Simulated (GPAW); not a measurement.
# GaAs: second-harmonic generation and kin

How strongly does GaAs double the frequency of light?

Method: DFT, RPBE, plane-wave PAW (GPAW data sets), scalar-relativistic, independent-particle second-harmonic generation, in GPAW 26.7.0.

**1. Starting point**

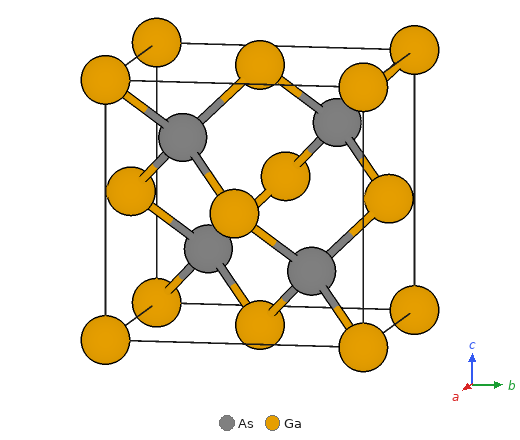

The starting structure, seen slightly off an axis (arsenic grey, gallium orange). This picture shows the conventional cell, with its axes. Bonds to atoms that aren't drawn are left out. Some periodic images of atoms are drawn too.

**2. Ground state**

The self-consistent density comes first; it also tells whether there is a gap, which decides the occupations and the need for a Drude term.

This step: DFT, RPBE, plane-wave PAW (GPAW data sets), scalar-relativistic, ground state (GPAW 26.7.0).

Input file gs.py:

```python
from ase import Atoms
from ase.dft.bandgap import bandgap
from gpaw import GPAW, PW, FermiDirac

atoms = Atoms(['As', 'Ga'],
              cell=[[0.00000000, 2.82685000, 2.82685000],
                    [2.82685000, 0.00000000, 2.82685000],
                    [2.82685000, 2.82685000, 0.00000000]],
              scaled_positions=[[0.75000000, 0.75000000, 0.75000000],
                                [0.00000000, 0.00000000, 0.00000000]],
              pbc=[True, True, True])
atoms.calc = GPAW(mode=PW(500), xc='RPBE', kpts={'size': (7, 7, 7), 'gamma': True},
                  occupations=FermiDirac(0.05), maxiter=150, txt='gs.txt')
print('energy (eV)', atoms.get_potential_energy())
print('Fermi level (eV)', atoms.calc.get_fermi_level())
print('valence electrons', atoms.calc.get_number_of_electrons())
print('gap (eV)', bandgap(atoms.calc, output=None)[0])
print('direct gap (eV)', bandgap(atoms.calc, direct=True, output=None)[0])
atoms.calc.write('gs.gpw')
```

The run is started by

```bash
> OMP_NUM_THREADS=1 python gs.py
```

Numbers of over 12 decimals in the logs are rounded to 6 here.

Log:

```text
__  _  _
 | _ |_)|_||  |
 |__||  | ||/\| - 26.7.0

Versions:
  Python: 3.12.14
  ASE:    3.29.0
  Numpy:  2.5.5
  Scipy:  1.18.1
  Libxc:  7.0.0

Input parameters:
  mode=PW(ecut=500.0),
  kpts=MonkhorstPack(size=(7, 7, 7), gamma=True),
  maxiter=150,
  occupations=Occupations(name='fermi-dirac', width=0.05, fixmagmom=False),
  xc=XC(name='RPBE')

Diagonalizing LCAO Hamiltonian
Converting LCAO to pw mode

[...]
|          1 |         5.031 |     1.999 |
|          2 |         5.031 |     1.999 |
[...]
|          6 |         8.829 |     0.000 |
|          7 |         8.829 |     0.000 |

Gap: 0.709 eV
Transition (v -> c):
  (s=0, k=0, n=3, [0.00, 0.00, 0.00]) -> (s=0, k=0, n=4, [0.00, 0.00, 0.00])
No difference between direct/indirect transitions

--- standard output ---
energy (eV) -7.514760
Fermi level (eV) 5.413318
valence electrons 8.0
gap (eV) 0.708604
direct gap (eV) 0.708604
[key lines of the parts left out:]
Converged in 8 steps
Free energy:      -7.514764
dipole moment: (-10.915451, -10.915451, -10.915451)  # |e|*Ang
```

It took 5.5 s on 1 thread of Arm Neoverse V1, shared host; peak memory 0.13 GiB.

Numbers from this step:

| Item | Value |
| --- | --- |
| energy | -7.515 eV |
| Fermi energy | 5.413 eV |
| gap on the k-mesh | 0.7086 eV |
| direct gap on the mesh | 0.7086 eV |
| electrons | 8 |

There is a gap, 0.71 eV on this mesh (points off the mesh can give less).

**3. Momentum matrix elements**

Second-order sums need momentum matrix elements between all pairs of bands on a mesh that isn't folded by the point group.

This step: DFT, RPBE, plane-wave PAW (GPAW data sets), scalar-relativistic, bands at fixed density, momentum matrix elements (GPAW 26.7.0).

Input file nlo.py:

```python
from ase.dft.bandgap import bandgap
from gpaw import GPAW, FermiDirac
from gpaw.nlopt.matrixel import make_nlodata

calc = GPAW('gs.gpw').fixed_density(kpts={'size': (16, 16, 16), 'gamma': True}, nbands=20, convergence={'bands': 14},
                                    occupations=FermiDirac(0.001), symmetry={'point_group': False, 'time_reversal': True}, txt='nlo.txt')
print('gap (eV)', bandgap(calc, output=None)[0])
print('direct gap (eV)', bandgap(calc, direct=True, output=None)[0])
print('top band over the Fermi level (eV)', min(calc.get_eigenvalues(kpt=k)[13] for k in range(len(calc.get_ibz_k_points()))) - calc.get_fermi_level())
calc.write('nlo.gpw', mode='all')
make_nlodata('nlo.gpw', ni=0, nf=14).write('mml.npz')
```

The run is started by

```bash
> OMP_NUM_THREADS=1 python nlo.py
```

Log:

```text
Diagonalizing LCAO Hamiltonian
Converting LCAO to pw mode
convergence criteria:
- Maximum integral of absolute [eigenst]ate change: 4e-08 eV^2 / valence electron
maximum number of iterations: 150

SCF iterations
|iter     |      energy | eigst |  dens |
|iter:   1||             | +2.39 |       |
|iter:   2||             | +0.92 |       |
|iter:   3||             | -1.48 |       |
|iter:   4||             | -3.28 |       |
|iter:   5||             | -5.16 |       |
|iter:   6||             | -6.64 |       |
|iter:   7||             | -7.76c|       |
SCF steps: 7
  __  _  _
[...]
Versions:
  Python: 3.12.14
  ASE:    3.29.0
  Numpy:  2.5.5
  Scipy:  1.18.1
  Libxc:  7.0.0

Input parameters:
  mode=PW(ecut=500.0),
  convergence={'bands': 14},
  gpts=array([21, 21, 21]),
  kpts=MonkhorstPack(size=(16, 16, 16), gamma=True),
  maxiter=150,
  nbands=20,
  occupations=Occupations(name='fermi-dirac', width=0.001, fixmagmom=False),
  parallel={},
  symmetry=Symmetry(point_group=False),
  xc=XC(name='RPBE')

--- standard output ---
gap (eV) 0.708604
direct gap (eV) 0.708604
top band over the Fermi level (eV) 11.292825
At least 0.04 GB of memory is required on master.
Calculating momentum matrix elements for spin channel 0.
22.684845s |----------------------------------------| Time: 10.817s
```

Wall time 11 min (1 thread); peak memory 1.6 GiB.

**4. Second-harmonic generation**

χ(2) couples two photons to one and vanishes in a crystal with a centre of inversion.

This step: DFT, RPBE, plane-wave PAW (GPAW data sets), scalar-relativistic, independent-particle second-harmonic generation (GPAW 26.7.0).

Input file shg.py:

```python
import numpy as np
from gpaw.mpi import world
from gpaw.nlopt.basic import NLOData
from gpaw.nlopt.shg import get_shg

nlodata = NLOData.load('mml.npz', comm=world)
w = np.linspace(0.05, 6, 121)
for pol in ['xyz']:
    x = get_shg(nlodata, freqs=w, eta=0.1, pol=pol, eshift=0, gauge='lg', out_name=f'shg_{pol}.npy')
    np.savetxt(f'shg_{pol}.txt', np.c_[w, x[1].real * 1e12, x[1].imag * 1e12], fmt='%.5g', header='eV, Re and Im chi(2) in pm/V')
```

The run is started by

```bash
> OMP_NUM_THREADS=1 python shg.py
```

Log:

```text

--- standard output ---
Calculating SHG spectrum (in 1 cores).
Calculation in the lg gauge for element xyz.
At least 110.47 MB of memory is required.
62.581953s |----------------------------------------| Time: 31.236s
```

Run time: 32 s. Hardware: 1 thread; peak memory 0.11 GiB.

This step gave:

| Property | Result |
| --- | --- |
| largest chi(2) component at low energy | 412.2 pm/V |
| largest chi(2) at a resonance | 631.8 pm/V |

Sum at mesh points, not converged in k. Table of |χ(2)(−2ω;ω,ω)|, xyz by pump photon energy:

```tsv
pump photon energy (eV)	|χ(2)(−2ω;ω,ω)|, xyz (pm/V)
0.5	260
1.0	473
1.5	566
2.0	515
2.5	370
3.0	221
3.5	104
4.0	133
4.5	132
5.0	13.0
5.5	28.0
6.0	25.1
```

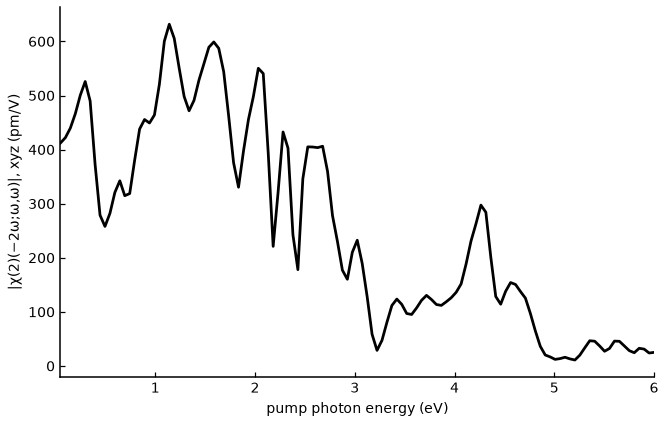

|χ(2)(−2ω;ω,ω)|, xyz, plotted against pump photon energy.

**5. Scissors in SHG of 1 eV**

A scissors shift moves all empty bands up rigidly, as a cheap stand-in for the quasiparticle correction.

Input file shg.py:

```python
import numpy as np
from gpaw.mpi import world
from gpaw.nlopt.basic import NLOData
from gpaw.nlopt.shg import get_shg

nlodata = NLOData.load('mml.npz', comm=world)
w = np.linspace(0.05, 6, 121)
for pol in ['xyz']:
    x = get_shg(nlodata, freqs=w, eta=0.1, pol=pol, eshift=1, gauge='lg', out_name=f'shg_{pol}.npy')
    np.savetxt(f'shg_{pol}.txt', np.c_[w, x[1].real * 1e12, x[1].imag * 1e12], fmt='%.5g', header='eV, Re and Im chi(2) in pm/V')
```

The run is started by

```bash
> OMP_NUM_THREADS=1 python shg.py
```

Log:

```text

--- standard output ---
Calculating SHG spectrum (in 1 cores).
Calculation in the lg gauge for element xyz.
At least 110.47 MB of memory is required.
62.494869s |----------------------------------------| Time: 31.277s
```

Run time: 32 s. Hardware: 1 thread; peak memory 0.11 GiB.

Numbers from this step:

| Quantity | Value |
| --- | --- |
| largest chi(2) component at low energy | 153.6 pm/V |
| largest chi(2) at a resonance | 478.3 pm/V |

|χ(2)(−2ω;ω,ω)|, xyz against pump photon energy:

```tsv
pump photon energy (eV)	|χ(2)(−2ω;ω,ω)|, xyz (pm/V)
0.5	186
1.0	209
1.5	319
2.0	464
2.5	377
3.0	358
3.5	189
4.0	64.2
4.5	75.7
5.0	215
5.5	48.3
6.0	8.79
```

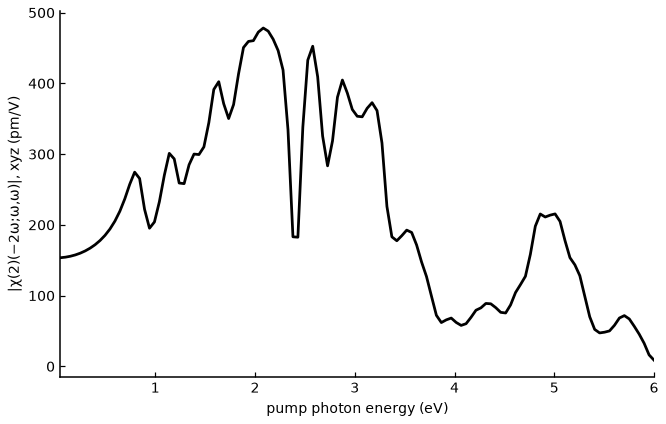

|χ(2)(−2ω;ω,ω)|, xyz against pump photon energy.

The low-energy χ(2) xyz goes from 412 to 154 pm/V, at about the same cost with the bands' step included (this step alone took 32 s, against 32 s).

**6. Outcome**

| Item | Value |
| --- | --- |
| largest chi(2) component at low energy (second-harmonic generation, xyz) | 412 pm/V |
| largest chi(2) component at low energy (scissors in SHG of 1 eV, xyz) | 154 pm/V |

χ(2) at low energy, read on the largest component that both runs hold, moves in “scissors in SHG of 1 eV” (-63 %). The largest component at low energy is 412 pm/V; the highest resonance of the components run reaches 632 pm/V on the program's fine grid, a height that hangs on mesh and broadening. Heights and fine structure depend on the k-mesh and the broadening typed. These are independent-particle sums without local fields or excitons; the scissors shift is typed, and χ(2) falls as the gap grows. Besides steps told in other documents, this task had 1 run with a known fault of program or setting; those not told in a step above aren't shown.

[Machine, clock and banner lines and Python warnings are left out of the logs.]

[Logs are printed without paths, hosts, clocks, repeated set-up lines and the standing remarks that a program may print on its own settings, such as how far it seeks lower states.]

[Hosts, paths, dates, database ids (printed as entryN), source tags and the programs' standing remarks are cut or masked in the printed files.]
